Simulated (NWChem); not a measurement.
**M06-2X/def2-TZVP (core potential) run of RbNa (SMILES [Na][Rb])**

What is the energy change on altering one bond length of RbNa at M06-2X/def2-TZVP (core potential)? 

Program for the calculation: NWChem 7.3.0.

9 further runs of the same task are left out: 3 that didn't finish, 6 set aside as unsound or not needed. Runs told in other sessions of the task aren't counted.

**What is known from experiment.**

For ²³Na⁸⁷Rb in its X ¹Σ⁺ ground state, two-photon Raman (STIRAP) spectroscopy of ultracold molecules at 335.2 G gives binding energies of 149.20997 ± 0.00009 THz for v = 0, J = 0 and 146.03718 ± 0.00009 THz for v = 1, J = 0 [1]. Both are measured from separated Na and Rb atoms, each in F = 1, M_F = 1 at that field, and the wavelength meter sets the uncertainty [1]. Their difference puts the first vibrational interval at 3.17279 THz.

Microwave and Raman spectra of the same species give a v = 0 rotational constant of 2.0896628 ± 0.0000004 GHz [1]. The hyperfine fit yields nuclear quadrupole couplings (eqQ) of −3.048 ± 0.013 MHz for ⁸⁷Rb and −0.139 ± 0.040 MHz for ²³Na, and a scalar nuclear spin–spin coupling c₄ of 6.56 ± 0.23 kHz, with the very small constants c_Na, c_Rb and c₃ held at literature values [1]. A static calculation at the potential minimum should give a well depth larger than the v = 0 binding energy by the zero-point energy, roughly 1.6 THz, and a rotational constant slightly above the v = 0 value.

Sources

[1] "High-resolution Internal State Control of Ultracold $^{23}$Na$^{87}$Rb Molecules" (2018, arXiv:1801.00108)

The runs below aren't set against these values.

## (1) The structure to begin with

RbNa: 2 atoms, total charge 0, spin state singlet. As SMILES, `[Na][Rb]`. Geometry: relaxed at PBE0-D4/def2-TZVP.

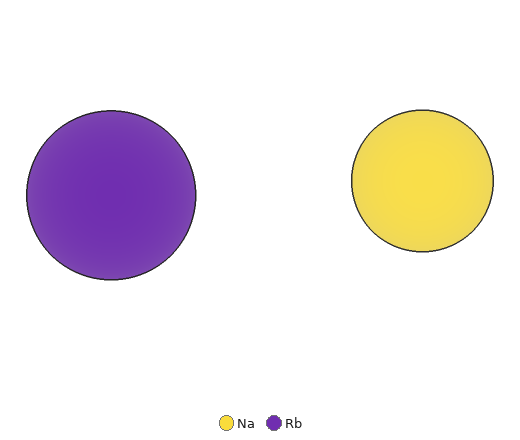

Viewed from a chosen angle; sodium yellow, rubidium purple.

## (2) Energy and forces at M06-2X/def2-TZVP (core potential)

nw.nw

```
echo
start nw
memory total 2200 mb
charge 0

geometry units angstroms noautosym nocenter noautoz
   Na    0.000000    0.000000   -0.211020
   Rb    0.000000    0.000000    3.489100
end

basis spherical bse
   * library def2-TZVP
end

ecp bse
   Rb library def2-TZVP
end

dft
   xc m06-2x
   grid xfine
   convergence energy 1e-08
   iterations 100
   mulliken
end

task dft gradient
```

Run with:

```bash
$ nwchem nw.nw > nw.out
```

What it wrote:

```text
[...]
          Wavefunction type:  closed shell.
          No. of atoms     :     2
          No. of electrons :    20
[...]
          Charge           :     0
          Spin multiplicity:     1
[...]
          AO basis - number of functions:    65
[...]
              XC Information
              --------------
                       M06-2X Method XC Functional
                     Hartree-Fock (Exact) Exchange  0.540
                        M06-2X Exchange Functional  1.000
                      M06-2X Correlation Potential  1.000
[...]
 d= 0,ls=0.0,diis     1   -186.3221809123 -2.00D+02  6.55D-03  4.21D-02     0.8
[...]
 d= 0,ls=0.0,diis    12   -186.2960298665 -1.24D-09  2.03D-06  7.45D-11     8.5
         Total DFT energy =     -186.296029866503
      One electron energy =     -295.924588346714
           Coulomb energy =      113.493187297059
    Exchange-Corr. energy =      -18.023236551454
 Nuclear repulsion energy =       14.158607734606
[...]
      Total Density - Mulliken Population Analysis
     ---------------------------------------------
    Atom       Charge   Shell Charges
 -----------   ------   -------------------------------------------------------
    1 Na  11    11.05   2.00  0.66  1.33  0.84  0.19  5.05  0.93  0.04  0.00  0.00  0.00  0.00
    2 Rb   9     8.95   0.03 -0.30  1.48  0.77  0.80  0.11  4.78  1.18  0.08  0.01  0.00  0.01 -0.00
[...]
  wavefunction    = closed shell
                         DFT ENERGY GRADIENTS
    atom               coordinates                        gradient
                 x          y          z           x          y          z
   1 Na      0.000000   0.000000  -0.398770    0.000000   0.000000  -0.002401
   2 Rb      0.000000   0.000000   6.593443   -0.000000  -0.000000   0.002401
[...]
```

It took 11 s on 1 thread of Intel Xeon 6975P-C (Granite Rapids), shared host; peak memory 0.12 GiB.

## (3) The distorted shape: a single-point energy at M06-2X/def2-TZVP (core potential)

run.py

```python
from ase import Atoms
from ase.calculators.nwchem import NWChem

atoms = Atoms(['Na', 'Rb'], positions=[
    [0.000000, 0.000000, -4.651200],
    [-0.000000, -0.000000, 3.489100],
])

calc = NWChem(
    label='work',
    theory='dft',
    memory='2200 mb',
    basis='def2-TZVP',
    basispar='spherical bse',
    dft={'xc': 'm06-2x', 'mult': '1', 'grid': 'xfine', 'convergence': 'energy 1e-08', 'iterations': '100', 'mulliken': None},
    task='energy',
    **{'ecp bse': {'Rb library': 'def2-TZVP'}},
)
atoms.calc = calc

print("Total energy (eV):", round(atoms.get_potential_energy(), 6))
print("dipole (e A):", atoms.get_dipole_moment().round(4))
```

Run with:

```bash
$ export ASE_NWCHEM_COMMAND="nwchem PREFIX.nwi > PREFIX.nwo"
$ python run.py
```

What it wrote:

```text
Total energy (eV): -5068.136733
dipole (e A): [-0.    -0.     0.847]
```

The calculator wrote work.nwi:

```
title "work"

permanent_dir work

scratch_dir work

start work

geometry units angstrom nocenter noautosym noautoz
  Na 0.0000000000000000e+00 0.0000000000000000e+00 -4.6512000000000002e+00
  Rb -0.0000000000000000e+00 -0.0000000000000000e+00 3.4891000000000001e+00
end

memory 2200 mb

basis spherical bse noprint
   * library def2-TZVP
end

dft
  xc m06-2x
  mult 1
  grid xfine
  convergence energy 1e-08
  iterations 100
  mulliken
end
ecp bse
  Rb library def2-TZVP
end

task dft energy
```

work.nwo, cut to the lines that bear on the results:

```text
[...]
      One electron energy =     -280.062418339025
[... 1 line left out ...]
    Exchange-Corr. energy =      -17.969358431715
[... 6 lines left out ...]
                       DFT Final Molecular Orbital Analysis
[... 469 lines left out ...]
      Total Density - Mulliken Population Analysis
     ---------------------------------------------
    Atom       Charge   Shell Charges
 -----------   ------   -------------------------------------------------------
    1 Na  11    11.10   2.00  0.66  1.33  0.72  0.39  5.06  0.92  0.02  0.00  0.00  0.00  0.00
    2 Rb   9     8.90   0.03 -0.30  1.48  0.78  0.73  0.18  4.79  1.18  0.04  0.00  0.00  0.00  0.00
[...]
```

It took 8.4 s on 1 thread of Intel Xeon 6975P-C (Granite Rapids), shared host; peak memory 0.12 GiB.

## (4) What came out

At M06-2X/def2-TZVP (core potential):

| quantity | value |
| --- | --- |
| first shape: total energy | -186.29603 Eh |
| first shape: dipole moment | 2.73 D |
| first shape: HOMO energy | -3.69 eV |
| first shape: LUMO energy | -1.07 eV |
| first shape: HOMO–LUMO gap | 2.62 eV |
| first shape: largest force on an atom | 0.123 eV/Å |
| distorted shape: total energy | -186.25059 Eh |
| distorted shape: dipole moment | 4.07 D |
| distorted shape: HOMO energy | -3.07 eV |
| distorted shape: LUMO energy | -2.01 eV |
| distorted shape: HOMO–LUMO gap | 1.06 eV |
| energy change with the Na1–Rb2 bond stretched from 3.700 to 8.140 Å | 1.236 eV |

What this shows: One bond (distorted shape) is far stretched, which a spin-restricted single reference describes badly; a broken-symmetry solution may lie lower. With the Na1–Rb2 bond stretched from 3.700 to 8.140 Å the energy rises by 1.24 eV (29 kcal/mol). The first shape isn't relaxed at this level, so the change isn't measured from a minimum. A restricted reference can't describe the breaking bond well at this length.
